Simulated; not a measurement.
# A sum rule for GaP

GaP, cubic, space group F4̄3m (No. 216), a = 5.451 Å. The run used PBE, for independent particles, on a mesh of 12 × 12 × 12 k-points, with Gaussian lines of 0.33 eV full width.

By the Kramers–Kronig relation, ε₂ at all energies fixes ε₁ at zero, which with the ions held still is ε∞.

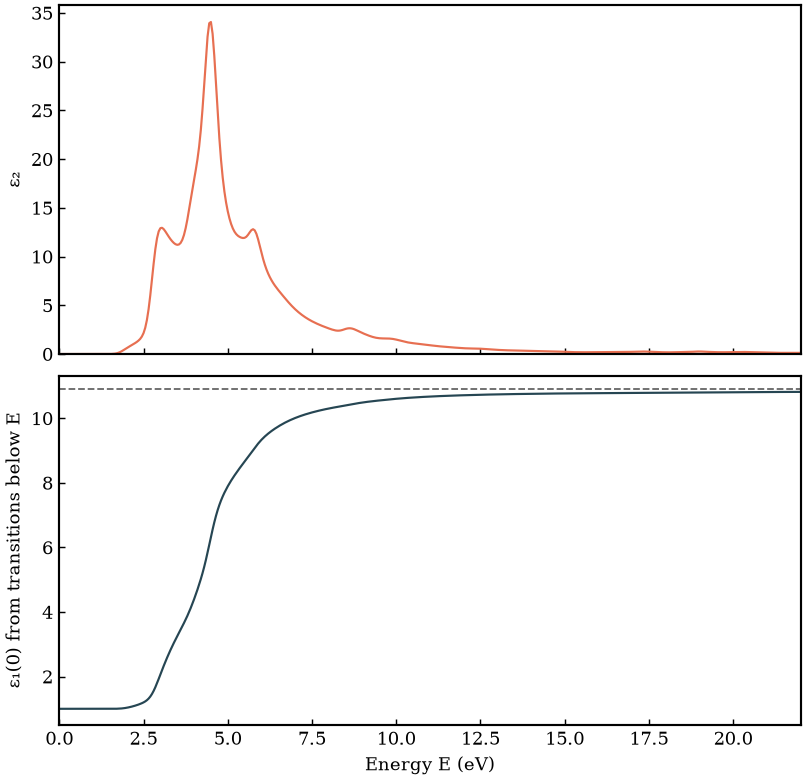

The lower curve adds up the transitions by ε₁(0) = 1 + (2/π) ∫ ε₂(E)/E dE, from zero to the energy on the axis. The dashed line marks where the run's own curve of ε₁ starts, 10.90. Half of what exceeds 1 is reached at 4.4 eV; transitions above 8 eV add 0.60. The integral ends at 10.82, within one per cent of that line. Weighted with E instead of 1/E, the same integral counts electrons: up to 22 eV it comes to 7.5 electrons for each GaP.

Local fields, left out here, as a rule lower ε∞. Excitons are missing, so measured absorption is stronger near its onset. Since PBE tends to underestimate gaps, a measured ε∞ is probably lower.

Unless a measurement is named, the values are calculated.

Cost of the run (SCF and optical response, PBE, GaP, 2 atoms, k-mesh 7×7×7, cutoff 420 eV, dense mesh 12×12×12): 8.3 s of wall time on 4 threads of Arm Neoverse V1, shared host.
